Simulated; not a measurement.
# Single-point calculation, with input and output: TiSi2

TiSi2 (slab, 21 atoms in the cell), computed with DFT, r2SCAN, plane waves, PAW, no spin polarisation.

The structure derives from an entry of the Crystallography Open Database. Figures and captions count atoms from 1; the log counts them from 0 in places.

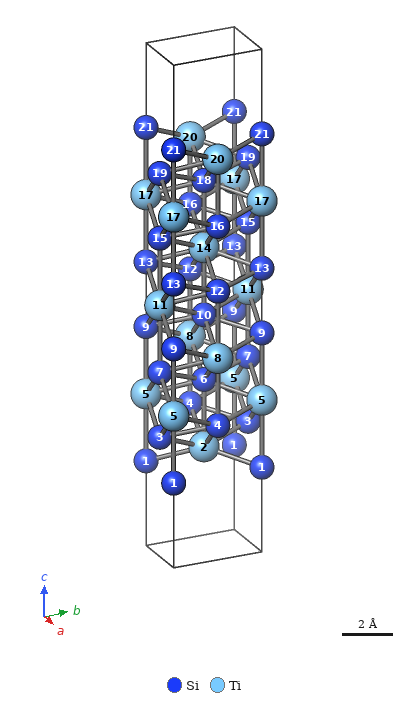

Figure 1. The structure as given in the input (ball-and-stick view of the cell of the calculation, with the vacuum cut short, seen slightly off an axis; atoms are numbered from 1 in the order of the input). An atom can appear more than once, as a periodic image.

Key numbers:

```csv
quantity,value
outcome,converged
electrons treated,140
free energy,−26483.4154 eV
Fermi energy,4.023 eV
gap on the k-point mesh,none (metallic)
largest force (length of the vector),0.689 eV/Å
hardware,"2 threads of Intel Xeon (Granite Rapids), 32 GiB of memory available, shared host"
wall time,59 s (CPU time 2 min)
peak memory,2.5 GiB
```

Notes:

Settings chosen away from the usual ones: kpoints.mp_grid.grid set to [6, 6, 1] (from [8, 8, 1]). These settings are looser than, or depart from, a standard set-up, so the numbers are not reference values for this system.

The input:
```yaml
crystal:
  lattice:
    - [4.7806857146, 0.0, 0.0]
    - [-2.3903428573, 4.2581108944, 0.0]
    - [0.0, 0.0, 28.7857585846]
  atoms:
    - { symbol: Si, position: [0.0, 0.0, 0.2605455047] }
    - { symbol: Ti, position: [0.5, 0.5, 0.2855196094] }
    - { symbol: Si, position: [0.5, 0.0, 0.3104937141] }
    - { symbol: Si, position: [0.0, 0.5, 0.3320389683] }
    - { symbol: Ti, position: [0.0, 0.0, 0.357013073] }
    - { symbol: Si, position: [0.5, 0.5, 0.3819871776] }
    - { symbol: Si, position: [0.5, 0.0, 0.4035324318] }
    - { symbol: Ti, position: [0.0, 0.5, 0.4285065365] }
    - { symbol: Si, position: [0.0, 0.0, 0.4534806412] }
    - { symbol: Si, position: [0.5, 0.5, 0.4750258953] }
    - { symbol: Ti, position: [0.5, 0.0, 0.5] }
    - { symbol: Si, position: [0.0, 0.5, 0.5249741047] }
    - { symbol: Si, position: [0.0, 0.0, 0.5465193588] }
    - { symbol: Ti, position: [0.5, 0.5, 0.5714934635] }
    - { symbol: Si, position: [0.5, 0.0, 0.5964675682] }
    - { symbol: Si, position: [0.0, 0.5, 0.6180128224] }
    - { symbol: Ti, position: [0.0, 0.0, 0.642986927] }
    - { symbol: Si, position: [0.5, 0.5, 0.6679610317] }
    - { symbol: Si, position: [0.5, 0.0, 0.6895062859] }
    - { symbol: Ti, position: [0.0, 0.5, 0.7144803906] }
    - { symbol: Si, position: [0.0, 0.0, 0.7394544953] }
basis:
  ecutwfc: 500
kpoints:
  mp_grid: { grid: [6, 6, 1] }
hamiltonian:
  xc: r2scan
scf:
  occupations: { method: gaussian, width: 0.1 }
output:
  forces: true
  eigenvalues: true
  stress: true
efield:
  axis: 3
  dipole_correction: true
  ramp_width: 0.04
```

Launch command:
```bash
dft run input.yaml --threads 2 --pin off --max-ram 5120MiB --backend cpu --events-out ev --progress --plain --runs-dir out
```

The program's output:
```
Engine: dft, x86_64-unknown-linux-gnu
Pseudopotentials: kind: paw
Pseudopotential: Si, paw, valence charge 4, recommended cutoff 500 eV (meta_gga), Si.paw
Pseudopotential: Ti, paw, valence charge 12, recommended cutoff 500 eV (meta_gga), Ti.paw
Functional definition: r2SCAN
  parameter k0 = 0.174
  parameter k1 = 0.065
  parameter a1 = 4.9479
  exchange = r2scan_x(k0 = k0, k1 = k1, a1 = a1)
  correlation = r2scan_c
Crystal: 21 atoms, lattice volume = 585.983 Å³
Basis set: ecut = 500 eV, 14883 PW (Γ), exchange–correlation on 144×144×864 points (64 copies of the dense FFT grid, shifted against one another)
Bands: 91, of which v1, the nominal top of the filled ones, is band 70 counted from 1 (69 counted from 0)
Symmetry: 2 space group operations
k-points: 20 of 36
Non-local potential: Si, projectors of the file, l = 0: 2, l = 1: 2, l = 2: 2
Non-local potential: Ti, projectors of the file, l = 0: 3, l = 1: 2, l = 2: 3, l = 3: 1
PAW form: soft (Blöchl's): semilocal exchange-correlation on the pseudo side does not see the compensation charge
PAW frozen core: Si, regenerated for the run's functional (the file was generated under x = pbe(κ = 0.804, μ = 0.2195149727645171), c = pbe(β = 0.06672455060314922))
PAW frozen core: Ti, regenerated for the run's functional (the file was generated under x = pbe(κ = 0.804, μ = 0.2195149727645171), c = pbe(β = 0.06672455060314922))
PAW one-centre angular grid: Si, 302 points (default); XC on 160 Gauss nodes
PAW one-centre angular grid: Ti, 590 points (default); XC on 160 Gauss nodes
Initial density: superposition of atomic densities (neutral atoms: chi_scale 0, normalization atom), corrected by the library's trained network
Initial wavefunctions: pseudopotential atomic-orbital guess
Functional: x = r2scan, c = r2scan; τ floored in thin density (d = 2e-4 eV/Å³)
SCF iter   1: F=—  HF=-26483.101830 eV  |F-HF|=—  |Δ(HF+E_count)|=         —  Δρ=8.49e-3  dr2=1.40e0  dr2_τ=1.66e-1  ethr=1.77e-3  p=0.000 e·Å  D=5.76e-14 V/Å  ΔV_dip=-0.00 eV  dr2_dipole=1.27e-8  V_vac-E_F(+/−)=4.40/4.40 eV  ⟨swp⟩=8.1  Hψ=9430  notcnv=0  defer=22
efield: sawtooth ramp at fractional position 0.9800 (placed from the atoms, in the widest stretch of the axis that holds none; the zero of the levels goes with the place), width 0.0400; the density the first Hamiltonian is built on has a dipole p = 0.000 e·Å; the dipole correction subtracts the counter field D = 5.76e-14 V/Å, which shifts the + side's vacuum level by -0.00 eV against the − side's; the planar-averaged density in the ramp window peaks in size at 1.0e-5 e/Å³
preconditioner: auto → LDOS  [metal: Δε(μ)=0.040 eV  Ē_g=6.437 eV  σ=0.100 eV  W_gap=0.22  n_scr=108 (ndim 8)  ℏωp=14.1 eV  f_vac=0.421  D(μ)=9.80/eV (n_scr^D=60)  β→1.0]
SCF iter   2: F=—  HF=-26483.425220 eV  |F-HF|=—  |Δ(HF+E_count)|=   3.23e-1  Δρ=4.75e-3  dr2=1.21e-1  dr2_τ=1.68e-2  ethr=9.97e-4  p=0.000 e·Å  D=7.36e-6 V/Å  ΔV_dip=-0.00 eV  dr2_dipole=1.55e-7  V_vac-E_F(+/−)=4.78/4.78 eV  ⟨swp⟩=4.2  Hψ=3779  notcnv=0  defer=242
SCF iter   3: F=—  HF=-26483.420225 eV  |F-HF|=—  |Δ(HF+E_count)|=   4.99e-3  Δρ=1.99e-3  dr2=3.64e-2  dr2_τ=1.88e-3  ethr=8.63e-5  p=-0.000 e·Å  D=-1.68e-6 V/Å  ΔV_dip=0.00 eV  dr2_dipole=6.66e-8  V_vac-E_F(+/−)=4.76/4.76 eV  ⟨swp⟩=2.9  Hψ=3362  notcnv=0  defer=242
SCF iter   4: F=—  HF=-26483.415518 eV  |F-HF|=—  |Δ(HF+E_count)|=   4.71e-3  Δρ=6.72e-4  dr2=4.30e-3  dr2_τ=3.67e-5  ethr=2.60e-5  p=-0.000 e·Å  D=-7.16e-7 V/Å  ΔV_dip=0.00 eV  dr2_dipole=2.12e-9  V_vac-E_F(+/−)=4.79/4.79 eV  ⟨swp⟩=3.0  Hψ=2750  notcnv=0  defer=242
SCF iter   5: F=—  HF=-26483.415109 eV  |F-HF|=—  |Δ(HF+E_count)|=   4.09e-4  Δρ=9.25e-5  dr2=1.46e-4  dr2_τ=4.39e-6  ethr=3.07e-6  p=-0.000 e·Å  D=-1.61e-6 V/Å  ΔV_dip=0.00 eV  dr2_dipole=3.33e-10  V_vac-E_F(+/−)=4.81/4.81 eV  ⟨swp⟩=2.0  Hψ=2804  notcnv=0  defer=242
SCF iter   6: F=—  HF=-26483.415118 eV  |F-HF|=—  |Δ(HF+E_count)|=   9.08e-6  Δρ=3.24e-5  dr2=1.02e-5  dr2_τ=3.64e-7  ethr=1.05e-7  p=-0.000 e·Å  D=-4.52e-7 V/Å  ΔV_dip=0.00 eV  dr2_dipole=2.33e-9  V_vac-E_F(+/−)=4.82/4.82 eV  ⟨swp⟩=2.1  Hψ=2497  notcnv=0  defer=242
SCF iter   7: F=—  HF=-26483.415421 eV  |F-HF|=—  |Δ(HF+E_count)|=   3.03e-4  Δρ=9.35e-6  dr2=1.07e-6  dr2_τ=2.32e-8  ethr=7.29e-9  p=0.000 e·Å  D=9.54e-8 V/Å  ΔV_dip=-0.00 eV  dr2_dipole=1.55e-10  V_vac-E_F(+/−)=4.82/4.82 eV  ⟨swp⟩=2.1  Hψ=3060  notcnv=0  defer=242
SCF iter   8: F=—  HF=-26483.415421 eV  |F-HF|=—  |Δ(HF+E_count)|=   1.20e-7  Δρ=3.81e-6  dr2=1.45e-7  dr2_τ=7.57e-9  ethr=7.64e-10  p=-0.000 e·Å  D=-8.64e-9 V/Å  ΔV_dip=0.00 eV  dr2_dipole=6.20e-12  V_vac-E_F(+/−)=4.82/4.82 eV  ⟨swp⟩=2.8  Hψ=3341  notcnv=0  defer=242
SCF iter   9: F=-26483.415421 eV  HF=-26483.415421 eV  |F-HF|=1.95e-9  |Δ(HF+E_count)|=   2.10e-9  Δρ=8.33e-7  dr2=5.59e-9  dr2_τ=3.59e-10  ethr=7.14e-11  p=0.000 e·Å  D=2.51e-8 V/Å  ΔV_dip=-0.00 eV  dr2_dipole=3.58e-14  V_vac-E_F(+/−)=4.82/4.82 eV  ⟨swp⟩=18.6  Hψ=10834  notcnv=0
SCF 1 converged in 9 iterations: F = -26483.415421 eV  dr2 = 5.59e-9
  greatest PAW one-centre occupation: 1.002 electrons in one spin orbital (limit 2), on the Ti atom at site 10 (counted from 0), in its partial waves of l = 1
```

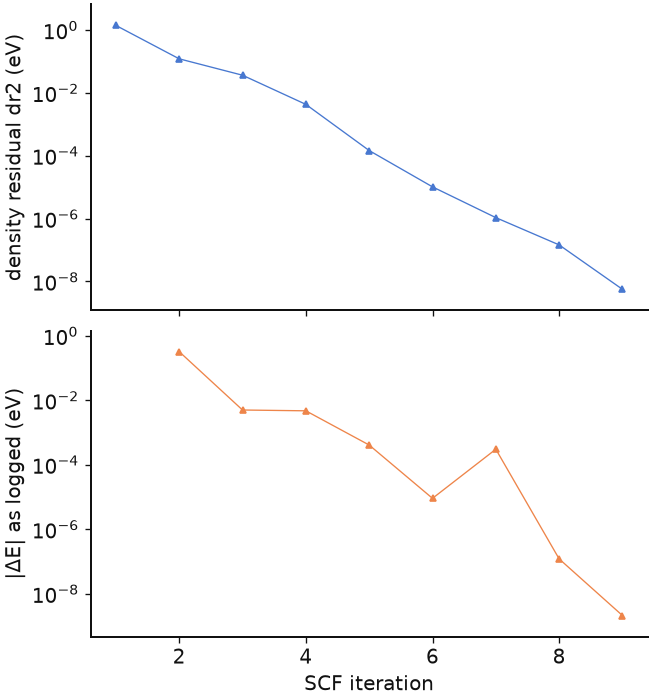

Figure 2. Convergence of the self-consistent field: density residual dr2 and size of the energy change against the SCF iteration. The residual falls at every step.

```
SCF converged after 9 iterations
Free energy (F): -26483.415421 eV
Harris-Foulkes:  -26483.415421 eV  (|F-HF|=1.95e-9)
Internal energy: -26483.363910 eV  (E = F + TS)
E sigma→0 (E₀):  -26483.389665 eV
Entropy (-TS):   -0.051511 eV (-2.453 meV/atom)
Fermi energy:    4.023286 eV
Dipole field:    D = -0.000000 V/Å  (p = -0.000000 e·Å, saw-weighted, corrected)
Work function:   Φ+ = 4.8215 eV   Φ− = 4.8215 eV
Levels:          The Fermi level and band energies are counted from a zero that moves with the ramp; work functions are not
--- Per-component energies (eV) ---
  E_band       = -2058.686902
  E_kinetic    = 2502.903742
  E_local      = -111254.582839  (includes V_loc(G=0)·N_el)
  E_nonlocal   = 393.337629
  E_hartree    = 54577.927931
  E_xc         = -1387.583925
  E_vxc        = -1653.824948  (∫ρ·V_xc dr)
  E_paw        = -14669.274648  (= ΣΔE_a)
  E_vpaw       = -1296.658921  (= ΣTr[D̂ρ^β])
  E_aug_tail   = 0.000714  (compensation charges beyond the density's cutoff)
  E_vtau       = 94.286357  (kinetic-family band-sum trace: ∫τ·v_τ [+ j·A + Jᵃ·Aᵃ] dr)
  E_efield     = 0.000000  (sawtooth field / dipole correction)
  E_vefield    = 0.000000  (∫n·V_field dr)
  E_ewald      = 43356.751749
  E_core_change = -2.844262  (= ΣΔE_core)
  E_smearing   = -0.051511  (= −TS)
  E_closure    = 0.000000  (closes the sum)
  Σ components = -26483.415421   (vs F -26483.415421, Δ=0.00e0)
--- Forces (eV/Å), atoms counted from 1 ---
  atom   1  Si     0.00000000     0.00000000     0.65425481
  atom   2  Ti     0.00000000     0.00000000     0.27485433
  atom   3  Si     0.00000000     0.00000000    -0.31766653
  atom   4  Si     0.00000000     0.00000000    -0.68922932
  atom   5  Ti     0.00000000     0.00000000     0.26982629
  atom   6  Si     0.00000000     0.00000000    -0.04443670
  atom   7  Si     0.00000000     0.00000000    -0.12740527
  atom   8  Ti     0.00000000     0.00000000    -0.11692862
  atom   9  Si     0.00000000     0.00000000    -0.11184533
  atom  10  Si     0.00000000     0.00000000     0.01642421
  atom  11  Ti     0.00000000     0.00000000    -0.00000029
  atom  12  Si     0.00000000     0.00000000    -0.01642452
  atom  13  Si     0.00000000     0.00000000     0.11184534
  atom  14  Ti     0.00000000     0.00000000     0.11692890
  atom  15  Si     0.00000000     0.00000000     0.12740547
  atom  16  Si     0.00000000     0.00000000     0.04443636
  atom  17  Ti     0.00000000     0.00000000    -0.26982595
  atom  18  Si     0.00000000     0.00000000     0.68922905
  atom  19  Si     0.00000000     0.00000000     0.31766633
  atom  20  Ti     0.00000000     0.00000000    -0.27485472
  atom  21  Si     0.00000000     0.00000000    -0.65425439
  max |Σ_I F_I| component: 5.42e-7 eV/Å
--- Stress (GPa, compression-positive) ---
       -0.852216      -0.000000       0.000000
       -0.000000      -1.085787       0.000000
        0.000000       0.000000      -0.748429
  P = ⅓ Tr σ = -0.8955 GPa (-8.955 kbar)
--- Band table (eV; the first three rows and the last of 20) ---
  k-point 0: bands = ["-54.9999", "-54.9999", "-54.6695", "-54.6641", "-54.6447", "-54.6344", "-54.6338", "-30.3635", "-30.3635", "-30.2508", "-30.2508", "-30.1048", "-30.1048", "-29.9937", "-29.9841", "-29.9773", "-29.9560", "-29.9541", "-29.9320", "-29.9034", "-29.8970", "-29.8928", "-29.8895", "-29.8753", "-29.8738", "-29.8647", "-29.8646", "-29.8577", "-9.2061", "-8.6483", "-7.7958", "-6.6971", "-5.4646", "-4.2477", "-3.2795", "-2.4141", "-2.2747", "-1.8505", "-1.7756", "-1.7325", "-1.4985", "-1.2403", "-1.1627", "-0.7588", "-0.7069", "-0.3532", "-0.0900", "-0.0782", "0.2548", "0.3051", "1.1878", "1.1878", "1.2390", "1.3921", "1.4113", "1.6228", "1.8073", "1.9045", "1.9230", "1.9639", "2.2297", "2.2605", "2.4258", "2.6214", "2.6227", "2.7816", "2.8223", "2.9043", "2.9408", "2.9411", "3.4354", "3.4457", "3.7024", "5.1540", "5.2103", "5.2124", "5.7529", "5.9070", "6.1417", "6.5117", "6.5148", "7.1346", "7.2171", "7.3609", "7.4161", "7.4221", "7.4291", "7.4452", "7.4667", "7.6286", "7.6507"]
  k-point 1: bands = ["-54.9998", "-54.9998", "-54.6680", "-54.6635", "-54.6453", "-54.6349", "-54.6345", "-30.3643", "-30.3643", "-30.2512", "-30.2512", "-30.1053", "-30.1053", "-29.9952", "-29.9939", "-29.9767", "-29.9710", "-29.9421", "-29.9354", "-29.9028", "-29.9024", "-29.8946", "-29.8841", "-29.8762", "-29.8698", "-29.8621", "-29.8587", "-29.8566", "-8.9660", "-8.4132", "-7.5688", "-6.4820", "-5.2721", "-4.1686", "-4.1666", "-3.5951", "-3.2338", "-2.7394", "-2.4598", "-1.7402", "-1.5897", "-0.6364", "-0.5656", "-0.1133", "-0.0088", "0.1707", "0.2780", "0.2867", "0.3495", "0.4221", "0.5325", "0.7428", "0.8727", "0.9154", "1.2135", "1.6122", "1.7964", "2.2216", "2.2595", "2.3030", "2.3205", "2.4556", "2.5750", "2.6222", "2.6283", "2.7412", "2.7692", "3.0788", "3.3511", "3.4084", "3.5534", "3.5755", "3.9846", "5.0212", "5.0409", "5.1640", "5.4578", "5.5803", "5.7774", "6.1866", "6.1956", "6.8678", "6.9073", "6.9944", "7.1342", "7.1907", "7.2358", "7.2660", "7.3910", "7.4474", "7.5012"]
  k-point 2: bands = ["-54.9996", "-54.9996", "-54.6643", "-54.6624", "-54.6474", "-54.6359", "-54.6359", "-30.3658", "-30.3658", "-30.2521", "-30.2521", "-30.1066", "-30.1066", "-30.0045", "-30.0044", "-29.9785", "-29.9783", "-29.9455", "-29.9246", "-29.9133", "-29.9116", "-29.8954", "-29.8853", "-29.8727", "-29.8602", "-29.8580", "-29.8514", "-29.8490", "-8.2668", "-7.7298", "-6.9134", "-5.8790", "-5.7615", "-5.2775", "-4.8214", "-4.4783", "-3.9415", "-3.3280", "-3.0049", "-2.1427", "-1.9499", "-0.9855", "-0.7817", "-0.5358", "-0.4911", "-0.1484", "-0.1286", "0.0490", "0.4202", "0.5513", "1.0612", "1.4916", "1.5254", "1.6402", "1.6476", "1.8945", "2.1284", "2.3329", "2.4612", "2.5068", "2.6386", "2.6853", "2.8245", "2.9191", "3.0758", "3.0914", "3.2090", "3.4451", "3.5563", "3.6830", "4.0617", "4.1299", "4.4107", "4.7110", "4.8014", "4.9376", "5.0678", "5.2546", "5.4870", "5.9418", "6.0032", "6.4744", "6.5877", "6.6707", "6.6983", "6.8805", "6.8903", "7.0116", "7.0617", "7.2385", "7.2510"]
  k-point 19: bands = ["-54.9997", "-54.9996", "-54.6653", "-54.6639", "-54.6458", "-54.6363", "-54.6345", "-30.3665", "-30.3630", "-30.2547", "-30.2520", "-30.1065", "-30.1062", "-29.9983", "-29.9943", "-29.9803", "-29.9790", "-29.9522", "-29.9355", "-29.9061", "-29.8991", "-29.8987", "-29.8827", "-29.8766", "-29.8720", "-29.8567", "-29.8553", "-29.8549", "-7.3877", "-7.3421", "-6.9307", "-5.9534", "-5.6573", "-5.5352", "-4.7985", "-4.5269", "-4.0980", "-3.9227", "-3.1726", "-2.2636", "-2.2515", "-1.9386", "-1.4594", "-1.1301", "-1.0373", "-0.7819", "-0.1829", "-0.0161", "0.2684", "0.3343", "1.0539", "1.1261", "1.4718", "1.8759", "1.8922", "2.0056", "2.2040", "2.3569", "2.5338", "2.5575", "2.7574", "3.0530", "3.1588", "3.5178", "3.6011", "3.8283", "3.9495", "3.9582", "4.0642", "4.1290", "4.6935", "5.0409", "5.0556", "5.0920", "5.1091", "5.1546", "5.3621", "5.4064", "5.6148", "6.0724", "6.0735", "6.2997", "6.3777", "6.5006", "6.5390", "6.5400", "6.7219", "6.7600", "6.8529", "6.9673", "6.9782"]
```
